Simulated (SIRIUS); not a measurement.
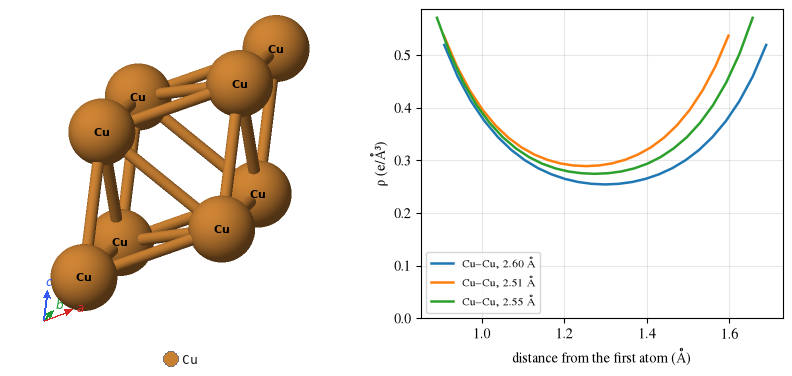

Figure. Cu. Total electron density along straight lines between neighbouring atoms. The curves leave out the atomic cores. The structure is drawn too.

Space group P-1.

Level of theory: SIRIUS 7.12.0, Kohn-Sham DFT of a periodic cell, PBE, all-electron FP-LAPW.

```cif
data_structure
_symmetry_space_group_name_H-M 'P 1'
_symmetry_Int_Tables_number 1
_cell_length_a 2.5063
_cell_length_b 2.5481
_cell_length_c 2.5517
_cell_angle_alpha 60.501
_cell_angle_beta 61.816
_cell_angle_gamma 60.984
_cell_volume 11.81
loop_
_atom_site_label
_atom_site_type_symbol
_atom_site_fract_x
_atom_site_fract_y
_atom_site_fract_z
_atom_site_occupancy
Cu1 Cu 0.00000 0.00000 0.00000 1
```

Question: What can be read from the curves?

Answer: Cu–Cu (2.60 Å): the density is about 0.25 e/Å³ at the midpoint.
Cu–Cu (2.51 Å): the density is about 0.29 e/Å³ at the midpoint.
Cu–Cu (2.55 Å): ρ at the midpoint is about 0.27 e/Å³.

Time and hardware: the PBE single point behind this took 90 s (wall time) on one thread of Arm Neoverse V2. The host was shared with other jobs, which can slow a run.
